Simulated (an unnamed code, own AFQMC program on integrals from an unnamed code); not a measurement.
# SiCO (singlet): quantum Monte Carlo beside coupled cluster at scale of all distances = 1.784, cc-pVDZ, part 2 of 2

unnamed code, Gaussian basis, and an in-house AFQMC program on its integrals; all values are calculated; cc-pVDZ, frozen cores. Earlier steps stand in the parts before.

**10. Phaseless AFQMC, CISD trial on RHF**

It reads the integrals that the CCSD(T) run on this determinant wrote.

On the command line:

```sh
$ afqmc ham --method phaseless --trial cisd --walkers 60 --populations 1 --least-time 40 --time-step 0.005 --steps-per-block 50 --equilibration-blocks 40 --max-blocks 300 --target-error 0.0009 --factor-cut 1e-05 --seed 1794 --release-times 0.24,0.51,0.99,1.62,2.4 --release-step 0.03 --release-every 4 --taylor-order 6
```

The program printed:

```text
orbitals 39  electrons 7 7  factors 246 of 449
reference energy -401.07974905 Eh
CCSD correlation -0.45877942 Eh in 49 cycles, weight of the determinant in the CISD state 0.0830
energy of the start -401.538529 Eh
 block  time / (1/Eh)  mean weight  energy / Eh
     1     0.250  0.9986  -401.525274
     2     0.500  1.0019  -401.528601
     3     0.750  0.9992  -401.527800
     4     1.000  1.0021  -401.524160
     5     1.250  1.0031  -401.528654
     6     1.500  0.9988  -401.541478
     7     1.750  1.0014  -401.550969
     8     2.000  0.9989  -401.549311
     9     2.250  1.0033  -401.559396
    10     2.500  0.9998  -401.565389
    17     4.250  0.9959  -401.544685
    25     6.250  0.9996  -401.569159
    33     8.250  1.0003  -401.564210
    41    10.250  0.9973  -401.528699
    49    12.250  0.9972  -401.521772
    57    14.250  1.0054  -401.507978
    65    16.250  1.0013  -401.507661
    73    18.250  1.0005  -401.508092
    81    20.250  1.0007  -401.575818
    89    22.250  1.0007  -401.583201
    97    24.250  0.9954  -401.537952
   105    26.250  1.0058  -401.586965
   113    28.250  1.0020  -401.526916
   121    30.250  1.0036  -401.558922
   129    32.250  0.9831  -401.524011
   137    34.250  0.9991  -401.558084
   145    36.250  0.9987  -401.500995
   153    38.250  0.9991  -401.539809
   161    40.250  0.9972  -401.461348
   169    42.250  1.0080  -401.650655
   177    44.250  1.0049  -401.473086
   185    46.250  0.9982  -401.546673
   193    48.250  1.0028  -401.554681
   201    50.250  1.0003  -401.661038
   209    52.250  1.0010  -401.520935
   217    54.250  0.9909  -401.503614
   225    56.250  1.0017  -401.534969
   233    58.250  1.0003  -401.558907
   241    60.250  0.9988  -401.494908
   249    62.250  1.0007  -401.538274
   257    64.250  0.9951  -401.529826
   265    66.250  1.0038  -401.513905
   273    68.250  0.9998  -401.521539
   281    70.250  1.0020  -401.513203
   289    72.250  0.9902  -401.578330
   297    74.250  1.0030  -401.533622
   305    76.250  0.9991  -401.555989
   313    78.250  1.0029  -401.614772
   321    80.250  1.0002  -401.520487
   329    82.250  1.0004  -401.534136
   337    84.250  1.0029  -401.618746
blocks merged  error / Eh  count
     1  0.002312  300
     2  0.002842  150
     4  0.003563  75
     8  0.003728  37
    16  0.004429  18
    32  0.004993  9
released: time / (1/Eh)  energy / Eh  error  mean overlap
  0.24  -401.538691  0.006864  0.9988
  0.51  -401.534379  0.006837  1.0131
  0.99  -401.548155  0.011276  0.9984
  1.62  -401.547433  0.019541  1.0318
  2.40  -401.560562  0.050225  0.9842
energy -401.534119 +/- 0.004429 Eh
```

Energy -10926.3000 ± 0.1205 eV. The run doesn't count as converged. Caveats: constraint bias not in the error; error above the target; other amplitudes.

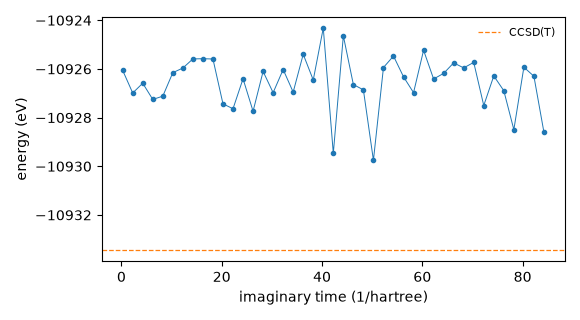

Block energies along the walk.

**11. UHF**

Input file in.yaml:

```yaml
crystal:
  periodic: [false, false, false]
  atoms:
    - {symbol: C, position_ang: [0.000000, 0.000000, 3.078708]}
    - {symbol: Si, position_ang: [0.000000, 0.000000, -0.188509]}
    - {symbol: O, position_ang: [0.000000, 0.000000, -2.890199]}
basis:
  gaussian: {orbitals: cc-pVDZ}
magnetization: {spin_polarized: true, initial_magnetization: 0}
hamiltonian: {xc: hf}
output: {orbitals: {seedname: orbitals}}
```

On the command line:

```sh
$ dft run in.yaml --threads 1 --pin off --events-out ev --progress --plain --max-ram 1382MiB
```

The program printed (excerpt; [...] marks lines left out):

```text
Functional definition: HF
  name "HF"
  cite "Fock, Z. Phys. 61, 126 (1930) doi:10.1007/BF01340294"
  parent pbe
[...]
449 factors; integrals over basis functions are off by at most 1.0e-3 eV
[...]
mean field -10920.58664499 eV, -401.3241569640 hartree, gradient 1.6e-6 eV, S^2 2.883609; 25 other end points of the search recorded, 0 dependent functions left out
reference -10920.58664499 eV, -401.3241569640 hartree; 14, 14 occupied and 32, 32 virtual orbitals, 449 factors
Total energy: -10920.58664499 eV, -401.3241569640 hartree
```

Wall time 6.5 s (1 thread of Intel Xeon Platinum 8559C (Emerald Rapids), shared host).

From the report: ⟨S²⟩ of the determinant 2.884 (pure singlet: 0.00). The determinant of HF (⟨S²⟩ 2.88) is far from a pure spin state, so its energy mixes those of several spin states; that is harmless only where they are near-degenerate.

**12. CCSD(T) on UHF**

in.yaml, as its differences from that of step 11:

```diff
@@ -9,3 +9,2 @@
 magnetization: {spin_polarized: true, initial_magnetization: 0}
-hamiltonian: {xc: hf}
-output: {orbitals: {seedname: orbitals}}
+correlation: {method: ccsd_t, electrons: outside_noble_gas, hamiltonian_folder: ham}
```

Launched as before.

The program printed (excerpt; [...] marks lines left out):

```text
Functional definition: HF
  name "HF"
  cite "Fock, Z. Phys. 61, 126 (1930) doi:10.1007/BF01340294"
  parent pbe
[...]
449 factors; integrals over basis functions are off by at most 1.0e-3 eV
[...]
mean field -10920.58664499 eV, -401.3241569640 hartree, gradient 1.6e-6 eV, S^2 2.883609; 142 other end points of the search recorded, 0 dependent functions left out
determinant -10920.58664499 eV, -401.3241569640 hartree, with singles and doubles -10927.96577461 eV, -401.5953349758 hartree
determinant -10920.54627841 eV, -401.3226735196 hartree, with singles and doubles -10927.65717163 eV, -401.5839940254 hartree
determinant -10920.54616499 eV, -401.3226693514 hartree, with singles and doubles -10927.91231968 eV, -401.5933705432 hartree
determinant -10920.52163428 eV, -401.3217678643 hartree, with singles and doubles -10927.63311779 eV, -401.5831100632 hartree
[...]
determinant -10919.18929858 eV, -401.2728054305 hartree, with singles and doubles -10927.88727751 eV, -401.5924502604 hartree
determinant -10913.64924958 eV, -401.0692123849 hartree, with singles and doubles -10923.26869190 eV, -401.4227203698 hartree
determinant -10912.63420206 eV, -401.0319100767 hartree, with singles and doubles -10924.81840990 eV, -401.4796714559 hartree
7 core orbitals not correlated: weight in the atoms' cores, before any rotation towards them, 1.000 or more for the frozen orbitals, at most 0.000 for the correlated occupied ones
reference -10920.58664499 eV, -401.3241569640 hartree; 7, 7 occupied and 32, 32 virtual orbitals, 449 factors
second order -5.63698567 eV of doubles, -0.00000000 eV of singles
cycle   1  -7.45849203 eV  change    5.7e-6 eV  update   6.6e-6
[...]
cycle   3  -7.45846765 eV  change    1.6e-5 eV  update   4.9e-6
perturbative correction -0.23531521 eV, -0.0086476743 hartree
Total energy: -10928.28042785 eV, -401.6068982689 hartree
```

Run time: 74 s. Hardware: 1 thread of Intel Xeon Platinum 8559C (Emerald Rapids), shared host.

From the report: ⟨S²⟩ of the determinant 2.884 (pure singlet: 0.00); correlation -7.6938 eV; T1 0.056; largest double amplitude 0.13. The determinant of CCSD(T) (⟨S²⟩ 2.88) is far from a pure spin state, so its energy mixes those of several spin states; high orders of coupled cluster remove much of that, low ones don't.

This run also writes the integrals to the folder ham.

**13. Phaseless AFQMC, CISD trial on UHF**

It reads the integrals that the CCSD(T) run on this determinant wrote.

On the command line:

```sh
$ afqmc ham --method phaseless --trial cisd --walkers 60 --populations 1 --least-time 40 --time-step 0.005 --steps-per-block 50 --equilibration-blocks 40 --max-blocks 300 --target-error 0.0009 --factor-cut 1e-05 --start spin_pure --seed 1794 --release-times 0.24,0.51,0.99,1.62,2.4 --release-step 0.03 --release-every 4 --taylor-order 6
```

The program printed:

```text
orbitals 39  electrons 7 7  factors 246 of 449
reference energy -401.32415696 Eh
CCSD correlation -0.27409300 Eh in 26 cycles, weight of the determinant in the CISD state 0.7509
energy of the start -401.539786 Eh
 block  time / (1/Eh)  mean weight  energy / Eh
     1     0.250  1.0010  -401.564710
     2     0.500  1.0025  -401.583680
     3     0.750  0.9985  -401.588171
     4     1.000  1.0039  -401.592181
     5     1.250  1.0026  -401.602264
     6     1.500  1.0006  -401.616363
     7     1.750  1.0020  -401.614775
     8     2.000  0.9985  -401.613037
     9     2.250  1.0022  -401.616604
    10     2.500  0.9991  -401.610380
    17     4.250  0.9964  -401.618207
    25     6.250  0.9998  -401.607150
    33     8.250  0.9977  -401.615193
    41    10.250  0.9980  -401.606935
    49    12.250  0.9991  -401.616935
    57    14.250  1.0026  -401.611228
    65    16.250  1.0034  -401.622204
    73    18.250  1.0014  -401.599418
    81    20.250  1.0028  -401.614997
    89    22.250  0.9961  -401.607526
    97    24.250  0.9983  -401.617781
   105    26.250  1.0020  -401.628276
   113    28.250  1.0035  -401.615296
   121    30.250  0.9994  -401.615919
   129    32.250  0.9990  -401.601471
   137    34.250  0.9994  -401.608693
   145    36.250  1.0010  -401.614936
   153    38.250  1.0012  -401.606255
   161    40.250  0.9976  -401.615956
   169    42.250  1.0022  -401.626413
   177    44.250  1.0010  -401.608727
   185    46.250  0.9995  -401.612070
   193    48.250  1.0012  -401.606443
   201    50.250  0.9991  -401.596259
   209    52.250  1.0026  -401.608598
   217    54.250  1.0027  -401.604837
   225    56.250  1.0003  -401.613693
   233    58.250  1.0004  -401.624477
   241    60.250  0.9922  -401.599716
   249    62.250  1.0026  -401.636385
   257    64.250  0.9964  -401.620757
   265    66.250  1.0018  -401.596517
   273    68.250  0.9994  -401.600206
   281    70.250  0.9996  -401.591150
   289    72.250  0.9966  -401.629452
   297    74.250  1.0042  -401.611389
   305    76.250  0.9991  -401.616614
   313    78.250  0.9982  -401.624148
   321    80.250  1.0009  -401.606009
   329    82.250  0.9992  -401.625990
   337    84.250  1.0007  -401.599547
blocks merged  error / Eh  count
     1  0.000583  300
     2  0.000710  150
     4  0.000811  75
     8  0.000979  37
    16  0.000949  18
    32  0.000952  9
released: time / (1/Eh)  energy / Eh  error  mean overlap
  0.24  -401.612712  0.001306  1.0023
  0.51  -401.612718  0.001527  1.0001
  0.99  -401.613269  0.001647  1.0227
  1.62  -401.613183  0.002558  1.0272
  2.40  -401.616962  0.004279  1.0043
energy -401.612056 +/- 0.000979 Eh
```

Hardware: 1 thread of Intel Xeon Platinum 8559C (Emerald Rapids), shared host.

Energy -10928.4208 ± 0.0266 eV. Caveats: constraint bias not in the error.

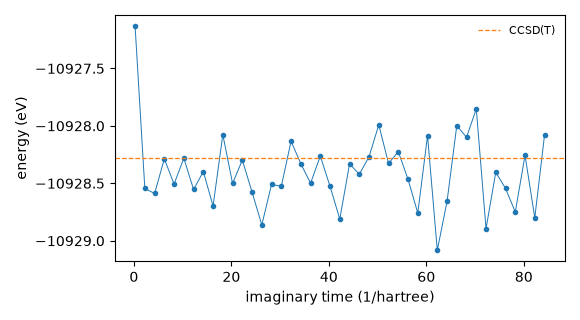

Block energies along the walk.

**14. All levels side by side**

On the UHF determinant, counted from CCSD(T) (a yardstick, not exact):

```csv
level,energy (eV),from CCSD(T) (kcal/mol),statistical error (kcal/mol)
HF,-10920.5866,+177.42,
MP2,-10926.2236,+47.43,
CCSD,-10928.0451,+5.43,
CCSD(T),-10928.2804,0.00,
"Phaseless AFQMC, CISD trial, step 0.005, 60 walkers",-10928.4208,-3.24,0.61
```

The functionals' totals stand on their own zeros and serve differences with other points: PBE -10940.738 eV; r2SCAN -10945.865 eV; PBE0 -10941.225 eV; B3LYP -10948.762 eV; wB97M-V -10946.475 eV; B2PLYP -10941.954 eV.

**15. Outcome**

The summary covers parts 1 to 2.

| quantity | value |
| --- | --- |
| Phaseless AFQMC, CISD trial on UHF from CCSD(T) | -3.24 ± 0.61 kcal/mol |

**Reading.** On UHF the phaseless walk with the CISD trial lies -3.24 kcal/mol from CCSD(T), 5 times its error bar. Error bars are statistical and leave out the constraint, the time step and what remains of the start.
